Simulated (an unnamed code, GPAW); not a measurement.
# Optical response of a layer of NiSO (model structure), part 2 of 2

Wanted: the polarisability per area and the absorbance of a NiSO (model structure) sheet. The structure is a model built here, which may or may not match a known phase. The cell is first relaxed with the unnamed code.

GPAW 26.7.0; DFT, PBE, plane-wave PAW (GPAW data sets), scalar-relativistic, RPA, optical limit.

So far: The starting structure; Relaxation.

### 3. Ground state

First the ground state: is it a metal or has it a gap?

This step: DFT, PBE, plane-wave PAW (GPAW data sets), scalar-relativistic, ground state (GPAW 26.7.0).

The cell differs from the one that the last finished run ended in (c 28.126 → 17.902 Å).

The input, gs.py:

```python
from ase import Atoms
from ase.dft.bandgap import bandgap
from gpaw import GPAW, PW, FermiDirac

atoms = Atoms(['Ni', 'S', 'O'],
              cell=[[3.089785763691, -0.000000005600, 0.000000000000],
                    [1.544892886695, 2.675832960808, 0.000000000000],
                    [0.000000000000, 0.000000000000, 17.902127310000]],
              scaled_positions=[[0.333333333333, 0.333333333333, 0.490460176200],
                                [0.000000000000, 1.000000000000, 0.559566620200],
                                [0.666666666667, 0.666666666667, 0.440433379800]],
              pbc=[True, True, False])
atoms.set_initial_magnetic_moments([1.0, 0.0, 0.0])
atoms.calc = GPAW(mode=PW(450), xc='PBE', kpts={'size': (8, 8, 1), 'gamma': True},
                  occupations=FermiDirac(0.05), maxiter=150, txt='gs.txt')
print('energy (eV)', atoms.get_potential_energy())
print('Fermi level (eV)', atoms.calc.get_fermi_level())
print('valence electrons', atoms.calc.get_number_of_electrons())
print('gap (eV)', bandgap(atoms.calc, output=None)[0])
print('direct gap (eV)', bandgap(atoms.calc, direct=True, output=None)[0])
print('moments', atoms.get_magnetic_moments().round(3).tolist())
atoms.calc.write('gs.gpw')
```

On the command line:

```sh
$ OMP_NUM_THREADS=1 python gs.py
```

Numbers of over 12 decimals in the logs are rounded to 6 here.

The log of the run:

```text
__  _  _
 | _ |_)|_||  |
 |__||  | ||/\| - 26.7.0

Versions:
  Python: 3.12.14
  ASE:    3.29.0
  Numpy:  2.5.5
  Scipy:  1.18.1
  Libxc:  7.0.0

Input parameters:
  mode=PW(ecut=450.000000),
  kpts=MonkhorstPack(size=(8, 8, 1), gamma=True),
  maxiter=150,
  occupations=Occupations(name='fermi-dirac', width=0.05, fixmagmom=False),
  xc=XC(name='PBE')

Diagonalizing LCAO Hamiltonian
Converting LCAO to pw mode

         S

       Ni   O

Atoms  # Å, Bohr magnetons
|   | symbol |        x |        y |         z |    initial magnetic moments |
| 0 |     Ni | 1.544893 | 0.891944 |  8.780281 | ( 0.0000,  0.0000,  1.0000) |
| 1 |      S | 1.544893 | 2.675833 | 10.017433 | ( 0.0000,  0.0000,  0.0000) |
| 2 |      O | 3.089786 | 1.783889 |  7.884694 | ( 0.0000,  0.0000,  0.0000) |

Unit cell  # Å
| periodic |        x |         y |         z |   lengths |    angles |
|      yes | 3.089786 | -0.000000 |  0.000000 |  3.089786 | 90.000000 |
|      yes | 1.544893 |  2.675833 |  0.000000 |  3.089786 | 90.000000 |
|       no | 0.000000 |  0.000000 | 17.902127 | 17.902127 | 60.000000 |

Number of symmetries: 6
Symmetry operations  # r_c * U_cc + t_c -> r_c
|   | kind |            matrix            |
| 0 |  E   |  1, 0, 0,  0, 1, 0,  0, 0, 1 |
| 1 |  σ   |  1,-1, 0,  0,-1, 0,  0, 0, 1 |
| 2 |  σ   |  0, 1, 0,  1, 0, 0,  0, 0, 1 |
| 3 |  C3  |  0,-1, 0,  1,-1, 0,  0, 0, 1 |
| 4 |  C3  | -1, 1, 0, -1, 0, 0,  0, 0, 1 |
| 5 |  σ   | -1, 0, 0, -1, 1, 0,  0, 0, 1 |

BZ-sampling:
  Number of BZ points: 64
  Number of IBZ points: 10

  Monkhorst-Pack size: [8, 8, 1]
  Monkhorst-Pack shift: [0.0625, 0.0625, 0.0]

K-points  # in reciprocal-cell coordinates
|   |                                coordinates |     weight |
| 0 | (  0.00000000,   0.00000000,   0.00000000) | 0.01562500 |
| 1 | (  0.12500000,   0.12500000,   0.00000000) | 0.09375000 |
| 2 | (  0.25000000,   0.12500000,   0.00000000) | 0.09375000 |
| 3 | (  0.25000000,   0.25000000,   0.00000000) | 0.09375000 |
| 4 | (  0.37500000,  -0.25000000,   0.00000000) | 0.09375000 |
| 5 | (  0.37500000,   0.25000000,   0.00000000) | 0.18750000 |
| 6 | (  0.37500000,   0.37500000,   0.00000000) | 0.09375000 |
| 7 | (  0.50000000,   0.25000000,   0.00000000) | 0.09375000 |
| 8 | (  0.50000000,   0.37500000,   0.00000000) | 0.18750000 |
| 9 | (  0.50000000,   0.50000000,   0.00000000) | 0.04687500 |

Plane wave coefficients: 3253
Cutoff: 450.000000 eV

Spin-components: 2 (collinear spins)
Bands:           20
Projectors:      16
Spin-degeneracy: 1
Datatype:        complex128

Parallelization:
  kpt:    1
  domain: 1
  band:   1

Density:
  Valence electrons: 28.0
  Components: 2
  Grid points: [16 16 90]
  Charge: 0.0  # |e|

Potential:
  Grid points: [16 16 90]

species:
  Ni:
    name:    Nickel
    id:
    Z:       28.0
    valence: 16
    core:    12
    charge:  0.0  # [|e|]
    compensation charges:
      type: gauss
      rc: 0.36  # [Å]
      lmax: 2
    cutoffs:
      filter: 2.14  # [Å]
      core: 1.98  # [Å]
    projectors
    | kind |    occ | energy [eV] | rcut [Å] |
    |   4s |  2.000 |      -5.642 |    1.164 |
    |   3p |  6.000 |     -71.394 |    1.207 |
    |   4p |  0.000 |      -1.226 |    1.207 |
    |   3d |  8.000 |      -8.875 |    1.138 |
    |    s |        |      21.570 |    1.164 |
    |    d |        |      18.337 |    1.138 |

    Using partial waves for Ni as LCAO basis

  S:
    name:    Sulfur
    id:
    Z:       16.0
    valence: 6
    core:    10
    charge:  0.0  # [|e|]
    compensation charges:
      type: gauss
      rc: 0.24  # [Å]
      lmax: 2
    cutoffs:
      filter: 1.77  # [Å]
      core: 1.66  # [Å]
    projectors
    | kind |    occ | energy [eV] | rcut [Å] |
    |   3s |  2.000 |     -17.254 |    0.974 |
    |   3p |  4.000 |      -7.008 |    0.979 |
    |    s |        |       9.957 |    0.974 |
    |    p |        |      20.203 |    0.979 |
    |    d |        |       0.000 |    0.900 |

    Using partial waves for S as LCAO basis

  O:
    name:    Oxygen
    id:
    Z:       8.0
    valence: 6
    core:    2
    charge:  0.0  # [|e|]
    compensation charges:
      type: gauss
      rc: 0.21  # [Å]
      lmax: 2
    cutoffs:
      filter: 1.17  # [Å]
      core: 0.83  # [Å]
    projectors
    | kind |    occ | energy [eV] | rcut [Å] |
    |   2s |  2.000 |     -23.961 |    0.688 |
    |   2p |  4.000 |      -9.029 |    0.598 |
    |    s |        |       3.251 |    0.688 |
    |    p |        |      18.182 |    0.598 |
    |    d |        |       0.000 |    0.619 |

    Using partial waves for O as LCAO basis

Reference energy: -54266.470646  # eV

eigensolver:
  PPCG
  Converge bands: occupied
  niter=2

density mixing:
  MSR1-Mixer
  Pratt-step length: 0.05
  Maximum mixing coefficient: 0.75
  Old densities: 10
  SVD Regularization: 0.005
  Good broyden scale: 1.0
  Trust region scale: 1.0
  Backstep threshold: 4.0
  History deletion threshold: 6.0
  Fourier metric: weight=20.0, sigma=0.015

occupation numbers:
  Fermi-Dirac:
    width: 0.0500  # eV

poisson solver:
  ecut: 3600.000000  # eV

xc functional:
  name: PBE with 2 nearest neighbor stencil

convergence criteria:
- Maximum [total energy] change in last 3 cyles: 0.0005 eV / valence electron
- Maximum integral of absolute [dens]ity change: 0.0001 electrons / valence electron
- Maximum integral of absolute [eigenst]ate change: 4e-08 eV^2 / valence electron
maximum number of iterations: 150

SCF iterations
|iter     |      energy | eigst |  dens |  magmom |
|iter:   1||  -17.578652 | +0.38 |       |  +1.0003|
|iter:   2||  -16.816076 | -0.74 | -0.94 |  +0.9503|
|iter:   3||  -16.701930 | -1.28 | -1.05 |  +0.7047|
|iter:   4||  -16.493284 | -1.78 | -1.17 |  +0.6013|
|iter:   5||  -16.529807 | -2.06 | -1.34 |  +0.2814|
|iter:   6||  -16.555927 | -2.35 | -1.65 |  +0.0240|
|iter:   7||  -16.552025 | -2.72 | -1.92 |  -0.0147|
|iter:   8||  -16.552128c| -3.35 | -2.21 |  -0.0135|
|iter:   9||  -16.552122c| -4.05 | -2.51 |  -0.0086|
|iter:  10||  -16.552317c| -4.45 | -2.96 |  -0.0014|
|iter:  11||  -16.552348c| -4.89 | -3.34 |  +0.0007|
|iter:  12||  -16.552353c| -5.39 | -3.71 |  +0.0004|
|iter:  13||  -16.552355c| -6.24 | -4.00c|  +0.0000|
|iter:  14||  -16.552355c| -6.73 | -4.53c|  -0.0000|
|iter:  15||  -16.552355c| -7.15 | -5.13c|  +0.0000|
|iter:  16||  -16.552355c| -7.42c| -5.29c|  +0.0000|

Converged in 16 steps
Energy contributions relative to reference atoms: (reference = -54266.470646)

Energy contributions:
  Kinetic:          10.492639
  Coulomb:          -9.204645
  Zero:              0.094627
  External:          0.000000
  Xc:              -17.934568
  Entropy:          -0.000815
  Spinorbit:         0.000000
  ----------------------------
  Free energy:     -16.552763
  Extrapolated:    -16.552355

dipole moment: (-16.168397, -9.334828, 0.138474)  # |e|*Ang

Total magnetic moment: (0.000000, 0.000000, 0.000001)

Local magnetic moments
|        x |        y |         z |
| 0.000000 | 0.000000 |  0.000010 |  # Ni   0
| 0.000000 | 0.000000 | -0.000004 |  # S    1
| 0.000000 | 0.000000 | -0.000006 |  # O    2

Fermi level: -3.308
Eigenvalues  # (at kpt = [0.000, 0.000, 0.000])
| band index |      eig [eV] | occ [0-1] |      eig [eV] | occ [0-1] |
|          0 |       -67.867 |     1.000 |       -67.867 |     1.000 |
|        ... |               |           |               |           |
|          6 |        -8.077 |     1.000 |        -8.077 |     1.000 |
|          7 |        -8.077 |     1.000 |        -8.077 |     1.000 |
|          8 |        -5.730 |     1.000 |        -5.730 |     1.000 |
|          9 |        -5.729 |     1.000 |        -5.729 |     1.000 |
|         10 |        -5.186 |     1.000 |        -5.186 |     1.000 |
|         11 |        -3.889 |     1.000 |        -3.889 |     1.000 |
|         12 |        -3.811 |     1.000 |        -3.811 |     1.000 |
|         13 |        -3.810 |     1.000 |        -3.810 |     1.000 |
|         14 |        -1.155 |     0.000 |        -1.155 |     0.000 |
|         15 |        -1.155 |     0.000 |        -1.155 |     0.000 |
|         16 |         1.664 |     0.000 |         1.664 |     0.000 |
|         17 |         3.047 |     0.000 |         3.047 |     0.000 |
|         18 |         3.295 |     0.000 |         3.295 |     0.000 |
|         19 |         4.461 |     0.000 |         4.461 |     0.000 |

Gap: 0.517 eV
Transition (v -> c):
  (s=1, k=2, n=13, [0.25, 0.12, 0.00]) -> (s=0, k=4, n=14, [0.38, -0.25, 0.00])
Direct/indirect transitions are different
Direct gap: 0.954 eV
Transition at: (s=1->0, k=3, n=13, [0.25, 0.25, 0.00])
vacuum-level: 3.153  # V

--- standard output ---
energy (eV) -16.552355
Fermi level (eV) -3.308344
valence electrons 28.0
gap (eV) 0.517278
direct gap (eV) 0.953603
moments [0.0, -0.0, -0.0]
```

This step gave:

| Property | Result |
| --- | --- |
| energy | -16.55 eV |
| Fermi energy | -3.308 eV |
| gap on the k-mesh | 0.5173 eV |
| direct gap on the mesh | 0.9536 eV |
| electrons | 28 |

There is a gap, 0.52 eV on this mesh (points off the mesh can give less), so no carriers' term is needed.

### 4. Bands for the response

At the fixed density, many empty bands are solved on the mesh of the response, since the spectrum sums over them.

This step: DFT, PBE, plane-wave PAW (GPAW data sets), scalar-relativistic, bands at fixed density (GPAW 26.7.0).

The input, nscf.py:

```python
from ase.dft.bandgap import bandgap
from gpaw import GPAW, FermiDirac

calc = GPAW('gs.gpw').fixed_density(kpts={'size': (24, 24, 1), 'gamma': True}, nbands=50, convergence={'bands': 44},
                                    occupations=FermiDirac(0.001), txt='nscf.txt')
print('gap (eV)', bandgap(calc, output=None)[0])
print('direct gap (eV)', bandgap(calc, direct=True, output=None)[0])
print('top band over the Fermi level (eV)', min(calc.get_eigenvalues(kpt=k)[43] for k in range(len(calc.get_ibz_k_points()))) - calc.get_fermi_level())
calc.write('full.gpw', mode='all')
```

On the command line:

```sh
$ OMP_NUM_THREADS=1 python nscf.py
```

The log of the run:

```text
Diagonalizing LCAO Hamiltonian
Converting LCAO to pw mode
convergence criteria:
- Maximum integral of absolute [eigenst]ate change: 4e-08 eV^2 / valence electron
maximum number of iterations: 150

SCF iterations
|iter     |      energy | eigst |  dens |  magmom |
|iter:   1||             | +3.41 |       |  +0.0000|
|iter:   2||             | +2.19 |       |  +0.0000|
|iter:   3||             | +1.48 |       |  +0.0000|
|iter:   4||             | +0.63 |       |  +0.0000|
|iter:   5||             | -0.14 |       |  +0.0000|
|iter:   6||             | -0.99 |       |  +0.0000|
|iter:   7||             | -1.73 |       |  +0.0000|
|iter:   8||             | -2.54 |       |  +0.0000|
|iter:   9||             | -3.26 |       |  +0.0000|
|iter:  10||             | -4.02 |       |  +0.0000|
|iter:  11||             | -4.66 |       |  +0.0000|
|iter:  12||             | -5.32 |       |  +0.0000|
|iter:  13||             | -5.93 |       |  +0.0000|
|iter:  14||             | -6.52 |       |  +0.0000|
|iter:  15||             | -7.04 |       |  +0.0000|
|iter:  16||             | -7.49c|       |  +0.0000|
SCF steps: 16
  __  _  _
 | _ |_)|_||  |
 |__||  | ||/\| - 26.7.0

Versions:
  Python: 3.12.14
  ASE:    3.29.0
  Numpy:  2.5.5
  Scipy:  1.18.1
  Libxc:  7.0.0

Input parameters:
  mode=PW(ecut=450.000000),
  convergence={'bands': 44},
  gpts=array([16, 16, 90]),
  kpts=MonkhorstPack(size=(24, 24, 1), gamma=True),
  maxiter=150,
  nbands=50,
  occupations=Occupations(name='fermi-dirac', width=0.001, fixmagmom=False),
  parallel={},
  xc=XC(name='PBE')

--- standard output ---
gap (eV) 0.397967
direct gap (eV) 0.948177
top band over the Fermi level (eV) 20.660274
```

Read-outs, printed or worked out from the files:

| Property | Result |
| --- | --- |
| gap on the k-mesh | 0.3980 eV |
| direct gap on the mesh | 0.9482 eV |

### 5. Dielectric function, RPA

Local fields let the induced charge screen the field inside the cell, which as a rule lowers ε, most along directions where the density is uneven.

This step: DFT, PBE, plane-wave PAW (GPAW data sets), scalar-relativistic, RPA, optical limit (GPAW 26.7.0).

The input, df.py:

```python
from gpaw.response.df import DielectricFunction

df = DielectricFunction('full.gpw', frequencies={'type': 'nonlinear', 'domega0': 0.03, 'omega2': 8},
                        ecut=50,
                        eta=0.1,
                        nbands=44,
                        truncation='2D',
                        txt='df.txt')
for direction in ['x', 'z']:
    df.get_polarizability(xc='RPA', direction=direction, filename=f'df_{direction}.csv')
```

On the command line:

```sh
$ OMP_NUM_THREADS=1 python df.py
```

The log of the run:

```text
Using integrator: PointIntegrator
NonLinearFrequencyDescriptor(from 0.000 to 90.926 eV, 532 points)
Nonperiodic BCs:  [False False  True]
Using integrator: PointIntegrator
NonLinearFrequencyDescriptor(from 0.000 to 90.926 eV, 532 points)
Nonperiodic BCs:  [False False  True]

Calculating chi0 body with:
    Ground state adapter containing:
    Number of spins: 2
    Number of kpoints: 576
    Number of irreducible kpoints: 61
    Number of completely occupied states: 14
    Number of partially occupied states: 14

    Linear response parametrization:
    q_c: [0.0, 0.0, 0.0]
    Number of frequency points: 532
    Planewave cutoff: 50.0
    Number of bands: 44
    Number of planewaves: 111
    Broadening (eta): 0.1

Integrating chi0 body.

Symmetries of q_c:
    Direct symmetries (Uq -> q): 6
    Indirect symmetries (TUq -> q): 6
In total 12 allowed symmetries.

61 groups of equivalent kpoints. 89.409722% reduction.

Integral kind: spectral function

Calculating chi0 optical extensions with:
    Ground state adapter containing:
    Number of spins: 2
    Number of kpoints: 576
    Number of irreducible kpoints: 61
    Number of completely occupied states: 14
    Number of partially occupied states: 14

    Linear response parametrization:
    Number of frequency points: 532
    Planewave cutoff: 50.0
    Number of bands: 44
    Number of planewaves: 111
    Broadening (eta): 0.1
Integrating chi0 head and wings.

Symmetries of q_c:
    Direct symmetries (Uq -> q): 6
    Indirect symmetries (TUq -> q): 6
In total 12 allowed symmetries.

61 groups of equivalent kpoints. 89.409722% reduction.

Integral kind: spectral function wings
```

Read-outs, printed or worked out from the files:

* static polarisability along x: 8.694 Å
* strongest absorbance peak: 2.563 eV
* peak absorbance: 9.876 %

The absorbance of the free sheet, E ∥ x has structure finer than the step of the table below, so its rows give means over 1 eV, whole bins alone (the curve runs from 0 to 20.6 eV). Peaks (eV: height): 1.1: 7.99, 2.5: 9.87, 4.6: 5.65, 5.1: 6.57, 9.8: 7.73, 11.9: 7.40.

Values under the direct gap are tails of Lorentzian lines. Table of absorbance of the free sheet, E ∥ x by photon energy; means over each step:

| photon energy (eV) | absorbance of the free sheet, E ∥ x (%) |
| --- | --- |
| 1 | 4.35 |
| 2 | 7.90 |
| 3 | 8.52 |
| 4 | 6.06 |
| 5 | 5.11 |
| 6 | 4.22 |
| 7 | 2.26 |
| 8 | 3.34 |
| 9 | 5.76 |
| 10 | 6.70 |
| 11 | 6.17 |
| 12 | 6.86 |
| 13 | 6.09 |
| 14 | 6.48 |
| 15 | 5.80 |
| 16 | 5.16 |
| 17 | 5.09 |
| 18 | 4.56 |
| 19 | 3.96 |
| 20 | 4.40 |

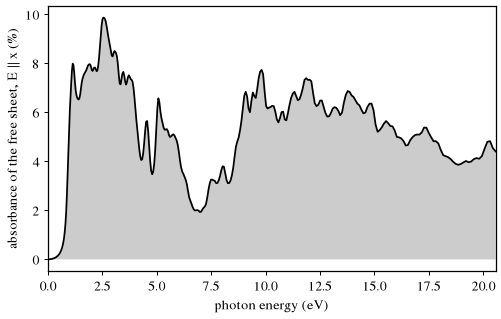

Absorbance of the free sheet, E ∥ x, plotted against photon energy.

The Im polarisability per area has structure finer than the step of the table below, so its rows give means over 1 eV, whole bins alone (the curve runs from 0 to 20.6 eV). Peaks (eV: height): E ∥ x 1.1: 11.9; E ∥ z 1.2: 0.152, 8.2: 0.198, 15.1: 0.179.

Values under the direct gap are tails of Lorentzian lines. Im polarisability per area against photon energy; means over each step:

| photon energy (eV) | E ∥ x (Å) | E ∥ z (Å) |
| --- | --- | --- |
| 1 | 6.41 | 0.0710 |
| 2 | 6.84 | 0.0661 |
| 3 | 4.99 | 0.0314 |
| 4 | 2.59 | 0.0252 |
| 5 | 1.70 | 0.0327 |
| 6 | 1.17 | 0.0246 |
| 7 | 0.519 | 0.0537 |
| 8 | 0.680 | 0.143 |
| 9 | 1.07 | 0.174 |
| 10 | 1.13 | 0.0955 |
| 11 | 0.939 | 0.0921 |
| 12 | 0.967 | 0.149 |
| 13 | 0.785 | 0.133 |
| 14 | 0.779 | 0.154 |
| 15 | 0.646 | 0.167 |
| 16 | 0.535 | 0.149 |
| 17 | 0.496 | 0.154 |
| 18 | 0.418 | 0.182 |
| 19 | 0.341 | 0.240 |
| 20 | 0.361 | 0.317 |

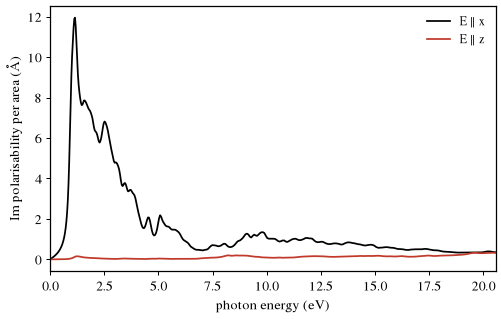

Im polarisability per area against photon energy.

Re polarisability per area against photon energy:

| photon energy (eV) | E ∥ x (Å) | E ∥ z (Å) |
| --- | --- | --- |
| 0 | 8.69 | 0.346 |
| 2 | 1.39 | 0.259 |
| 4 | -1.90 | 0.275 |
| 6 | -1.02 | 0.312 |
| 8 | 0.127 | 0.394 |
| 10 | -0.289 | 0.241 |
| 12 | -0.295 | 0.306 |
| 14 | -0.385 | 0.299 |
| 16 | -0.446 | 0.295 |
| 18 | -0.445 | 0.354 |
| 20 | -0.313 | 0.356 |

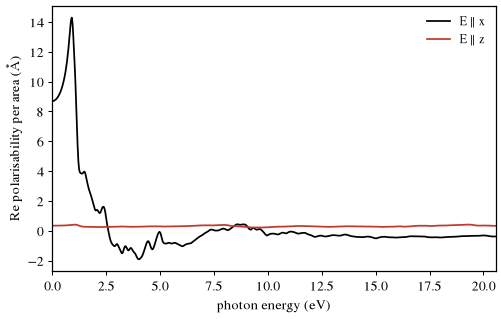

Re polarisability per area against photon energy.

### 6. Summary of results

| Quantity | Value |
| --- | --- |
| static polarisability along x | 8.69 Å |
| strongest absorbance peak | 2.56 eV |
| peak absorbance | 9.88 % |

In words: At this level (PBE, RPA) the NiSO sheet has a static in-plane polarisability of 8.69 Å and absorbs 7.7 % of green light at normal incidence. In the base run the highest peak of the absorbance is 9.9 % of normally incident light, at 2.56 eV (E ∥ x, up to 21 eV). On the mesh the gap is 0.40 eV and the least direct gap 0.95 eV, so on this mesh the band edges lie at different points. Excitons and phonon-assisted transitions are missing; PBE gaps are as a rule too small, which pulls the onset down and the polarisability up. The magnetic state comes from one start and need not be the lowest. The sum runs over mesh points, so small or evenly spaced maxima can still be ripples of the mesh. The curves end at 21 eV, about where the summed bands run out. GPAW gives the polarisability directly, with the Coulomb interaction cut off across the sheet. In this version of GPAW the matrix elements of the optical limit are incomplete, which can lower ε − 1 by up to a tenth where first-row anions or d states rule, and shift it by more in d metals.

[Machine, clock and banner lines and Python warnings are left out of the logs.]

[Logs are printed without paths, hosts, clocks, repeated set-up lines and the standing remarks that a program may print on its own settings, such as how far it seeks lower states.]

[Hosts, paths, dates, database ids (printed as entryN), source tags and the programs' standing remarks are cut or masked in the printed files.]
